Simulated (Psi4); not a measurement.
# r2SCAN/def2-TZVPP run of CuF (fluorocopper)

What is the vertical ionisation energy of CuF (fluorocopper) at r2SCAN/def2-TZVPP? 

The results are computed with Psi4 1.11.

5 further runs of the same task are left out: 5 that didn't finish.

**Experimental background.**

NIST CCCBDB quotes, for the gas: dipole moment 5.77 D.

The results are compared with them further down.

### 1 The molecule

CuF: 2 atoms, total charge 0, spin state singlet. SMILES: `[F][Cu]`. The shape is that of a PBE0-D4/def2-TZVP optimisation.

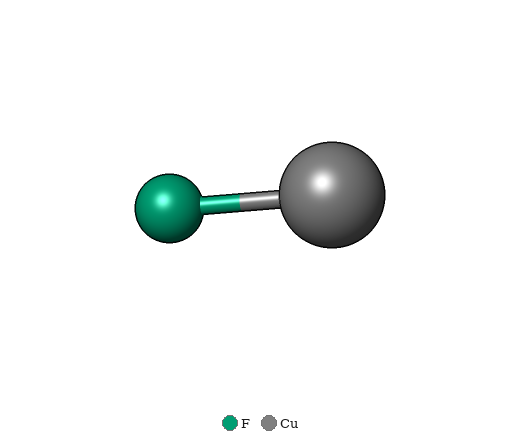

The structure, seen from a chosen angle (fluorine teal, copper grey).

### 2 Energy and gradient at r2SCAN/def2-TZVPP

Input file cuf.py:

```python
import psi4

psi4.set_memory('2200 MB')
psi4.set_num_threads(1)
psi4.set_output_file('output.dat', False)

geom = psi4.geometry("""
0 1
F      0.751010    -0.268940     0.377080
Cu    -0.751010     0.268940    -0.377080
units angstrom
symmetry c1
no_reorient
no_com
""")

options = {'basis': 'def2-TZVPP', 'puream': True, 'e_convergence': 1e-09, 'd_convergence': 1e-08, 'scf_type': 'pk', 'dft_radial_points': 99, 'dft_spherical_points': 590}
psi4.set_options(options)

e, wfn = psi4.gradient('r2scan', return_wfn=True)
psi4.oeprop(wfn, 'LOWDIN_CHARGES', 'DIPOLE', 'MULLIKEN_CHARGES')
print('gradient / Eh bohr^-1')
print(e.np.round(6))
print(f'energy = {wfn.energy():.10f} Eh')
for k, v in sorted(psi4.core.scalar_variables().items()):
    print(f'{k:45s} {v:18.10f}')
```

The run is started by

```
python cuf.py
```

output.dat:

```text
[...]
  Running in c1 symmetry.
[...]
  Nuclear repulsion =   78.265944935116735
[...]
  Multiplicity = 1
[...]
  Nalpha       = 19
  Nbeta        = 19
[...]
    Number of basis functions: 95
[...]
   @RKS iter   1: -1737.30667310022977    6.24710e-01   4.55163e-02 DIIS/ADIIS
[...]
   @RKS iter  14: -1740.34884877394575    3.86535e-12   2.04040e-10 DIIS
[...]
    Orbital Energies [Eh]
    ---------------------
    Doubly Occupied:
       1A   -322.505424     2A    -38.661590     3A    -33.840012
       4A    -33.840012     5A    -33.839310     6A    -24.390156
       7A     -4.274251     8A     -2.757380     9A     -2.751350
      10A     -2.751350    11A     -1.019393    12A     -0.348478
      13A     -0.305477    14A     -0.305477    15A     -0.242854
      16A     -0.242854    17A     -0.225095    18A     -0.225095
      19A     -0.221039
[...]
  @RKS Final Energy: -1740.34884877394575
   => Energetics <=
    Nuclear Repulsion Energy =             78.2659449351167353
    One-Electron Energy =               -2583.3595249511208749
    Two-Electron Energy =                 842.3724022864970493
    DFT Exchange-Correlation Energy =     -77.6276710444386850
    Empirical Dispersion Energy =           0.0000000000000000
    VV10 Nonlocal Energy =                  0.0000000000000000
    Total Energy =                      -1740.3488487739457469
[...]
  -Total Gradient:
     Atom            X                  Y                   Z
    ------   -----------------  -----------------  -----------------
       1        0.006919083243    -0.002477754287     0.003474052156
       2       -0.005699555071     0.002041035881    -0.002861730533
[...]
 Multipole Moments:
 ------------------------------------------------------------------------------------
     Multipole            Electronic (a.u.)      Nuclear  (a.u.)        Total (a.u.)
 ------------------------------------------------------------------------------------
 L = 1.  Multiply by 2.5417464519 to convert [e a0] to [Debye]
 Dipole X            :         26.7429315          -28.3840643           -1.6411329
 Dipole Y            :         -9.5767620           10.1644589            0.5876969
 Dipole Z            :         13.4275504          -14.2515585           -0.8240082
 Magnitude           :                                                    1.9281323
[...]
  Mulliken Charges: (a.u.)
   Center  Symbol    Alpha    Beta     Spin     Total
       1     F     4.76061  4.76061  0.00000 -0.52123
       2    CU    14.23939 14.23939  0.00000  0.52123
   Total alpha = 19.00000, Total beta = 19.00000, Total charge =  0.00000
  Lowdin Charges: (a.u.)
   Center  Symbol    Alpha    Beta     Spin     Total
       1     F     4.65257  4.65257  0.00000 -0.30514
       2    CU    14.34743 14.34743  0.00000  0.30514
  Total alpha = 19.00000, Total beta = 19.00000, Total charge =  0.00000
```

On the terminal:

```text
gradient / Eh bohr^-1
[[ 0.006919 -0.002478  0.003474]
 [-0.0057    0.002041 -0.002862]]
energy = -1740.3488487739 Eh
CURRENT ENERGY                                  -1740.3488487739
CURRENT REFERENCE ENERGY                        -1740.3488487739
DD SOLVATION ENERGY                                 0.0000000000
DFT FUNCTIONAL TOTAL ENERGY                     -1740.3488487739
DFT TOTAL ENERGY                                -1740.3488487739
DFT VV10 ENERGY                                     0.0000000000
DFT XC ENERGY                                     -77.6276710444
GRID ELECTRONS ALPHA                               19.0000001098
GRID ELECTRONS BETA                                19.0000001098
GRID ELECTRONS TOTAL                               38.0000002196
NUCLEAR REPULSION ENERGY                           78.2659449351
ONE-ELECTRON ENERGY                             -2583.3595249511
PCM POLARIZATION ENERGY                             0.0000000000
PE ENERGY                                           0.0000000000
SCF ITERATION ENERGY                            -1740.3488487739
SCF ITERATIONS                                     14.0000000000
SCF TOTAL ENERGY                                -1740.3488487739
TWO-ELECTRON ENERGY                               842.3724022865
XC GRID RADIAL POINTS                              99.0000000000
XC GRID SPHERICAL POINTS                          590.0000000000
XC GRID TOTAL POINTS                           111960.0000000000
```

It took 46 s on 1 thread of Intel Xeon at 2.50GHz (Skylake/Cascade Lake), shared host; peak memory 0.99 GiB.

### 3 The doublet cation: the energy at U-r2SCAN/def2-TZVPP

Input file cuf.json:

```json
{
  "schema_name": "qcschema_input",
  "schema_version": 1,
  "molecule": {
    "schema_name": "qcschema_molecule",
    "schema_version": 2,
    "symbols": ["F", "Cu"],
    "geometry": [1.41920322, -0.50822294, 0.71257793, -1.41920322, 0.50822294, -0.71257793],
    "molecular_charge": 1,
    "molecular_multiplicity": 2,
    "fix_symmetry": "c1",
    "fix_com": true,
    "fix_orientation": true
  },
  "driver": "energy",
  "model": {
    "method": "r2scan",
    "basis": "def2-TZVPP"
  },
  "keywords": {
    "reference": "uks",
    "puream": true,
    "e_convergence": 1e-09,
    "d_convergence": 1e-08,
    "scf_type": "pk",
    "dft_radial_points": 99,
    "dft_spherical_points": 590,
    "maxiter": 100,
    "scf_properties": ["MAYER_INDICES", "MULLIKEN_CHARGES", "WIBERG_LOWDIN_INDICES"]
  }
}
```

The run is started by

```
psi4 --qcschema cuf.json -n 1 --memory 2200MB
```

stdout:

```text
[...]
  Running in c1 symmetry.
[...]
  Nuclear repulsion =   78.265944841849048
[...]
  Multiplicity = 2
[...]
  Nalpha       = 19
  Nbeta        = 18
[...]
    Number of basis functions: 95
[...]
   @UKS iter   1: -1736.74267046995624    1.18871e+00   4.60128e-02 DIIS/ADIIS
[...]
   @UKS iter  44: -1739.96469675068761   -1.04592e-11   3.09217e-09 DIIS
[...]
   @S^2 Observed:                7.548440179E-01
[...]
    Orbital Energies [Eh]
    ---------------------
    Alpha Occupied:
       1A   -322.895007     2A    -39.060329     3A    -34.244735
       4A    -34.241271     5A    -34.223011     6A    -24.778686
       7A     -4.679382     8A     -3.172085     9A     -3.169552
      10A     -3.129767    11A     -1.397436    12A     -0.710713
      13A     -0.709220    14A     -0.663584    15A     -0.643179
      16A     -0.627239    17A     -0.626361    18A     -0.595345
      19A     -0.589161
    Alpha Virtual:
      20A     -0.408461    21A     -0.232033    22A     -0.224833
      23A     -0.146932    24A     -0.080162    25A     -0.019597
[...]
  @UKS Final Energy: -1739.96469675068761
   => Energetics <=
    Nuclear Repulsion Energy =             78.2659448418490484
    One-Electron Energy =               -2569.0308737295063111
    Two-Electron Energy =                 828.0916694128341078
    DFT Exchange-Correlation Energy =     -77.2914372758642827
    Empirical Dispersion Energy =           0.0000000000000000
    VV10 Nonlocal Energy =                  0.0000000000000000
    Total Energy =                      -1739.9646967506876081
[...]
 Multipole Moments:
 ------------------------------------------------------------------------------------
     Multipole            Electronic (a.u.)      Nuclear  (a.u.)        Total (a.u.)
 ------------------------------------------------------------------------------------
 L = 1.  Multiply by 2.5417464519 to convert [e a0] to [Debye]
 Dipole X            :         26.2693239          -28.3840644           -2.1147405
 Dipole Y            :         -9.4071609           10.1644588            0.7572979
 Dipole Z            :         13.1897534          -14.2515586           -1.0618052
 Magnitude           :                                                    2.4845639
[...]
  Mulliken Charges: (a.u.)
   Center  Symbol    Alpha    Beta     Spin     Total
       1     F     4.84804  4.31716  0.53089 -0.16520
       2    CU    14.15196 13.68284  0.46911  1.16520
   Total alpha = 19.00000, Total beta = 18.00000, Total charge =  1.00000
  Mayer Bond Indices:
  Total Bond Index:
  Irrep: 1 Size: 2 x 2
                 1                   2
[...]
```

The result, in JSON:

```text
{
 "driver": "energy",
 "model": {
  "method": "r2scan",
  "basis": "def2-TZVPP"
 },
 "success": true,
 "return_result": -1739.9646967506876,
 "properties": {
  "calcinfo_nbasis": 95,
  "calcinfo_nmo": 95,
  "calcinfo_nalpha": 19,
  "calcinfo_nbeta": 18,
  "calcinfo_natom": 2,
  "nuclear_repulsion_energy": 78.26594484184905,
  "return_energy": -1739.9646967506876,
  "scf_one_electron_energy": -2569.0308737295063,
  "scf_two_electron_energy": 828.0916694128341,
  "scf_xc_energy": -77.29143727586428,
  "scf_dipole_moment": [-2.1147404543094055, 0.75729789429775, -1.0618052114157663],
  "scf_total_energy": -1739.9646967506876,
  "scf_iterations": 44
 }
}
```

Run time: 95 s. Hardware: 1 thread of Intel Xeon at 2.50GHz (Skylake/Cascade Lake), shared host; peak memory 0.99 GiB.

### 4 What came out

At r2SCAN/def2-TZVPP:

| quantity | value |
| --- | --- |
| singlet CuF: total energy | -1740.34885 Eh |
| singlet CuF: dipole moment | 4.90 D |
| singlet CuF: HOMO energy | -6.01 eV |
| singlet CuF: LUMO energy | -3.73 eV |
| singlet CuF: HOMO–LUMO gap | 2.28 eV |
| singlet CuF: largest force on an atom | 0.418 eV/Å |
| doublet cation: total energy | -1739.96470 Eh |
| doublet cation: HOMO energy (highest over α and β) | -15.66 eV |
| doublet cation: LUMO energy (lowest over α and β) | -14.92 eV |
| doublet cation: ⟨S²⟩ | 0.755 |
| vertical ionisation energy (to the doublet cation) | 10.453 eV |

**Reading.** Removing an electron at fixed nuclei costs 10.45 eV (1009 kJ/mol). The largest force (singlet CuF) is 0.42 eV/Å: the shape isn't a stationary point for this species at this level. −ε(HOMO) before ionisation, 6.01 eV, is 4.44 eV below this ionisation energy. At r2SCAN/def2-TZVPP: Experiment gives 5.77 D for the dipole moment (NIST CCCBDB), so the computed value is 0.87 D (15 %) too low.
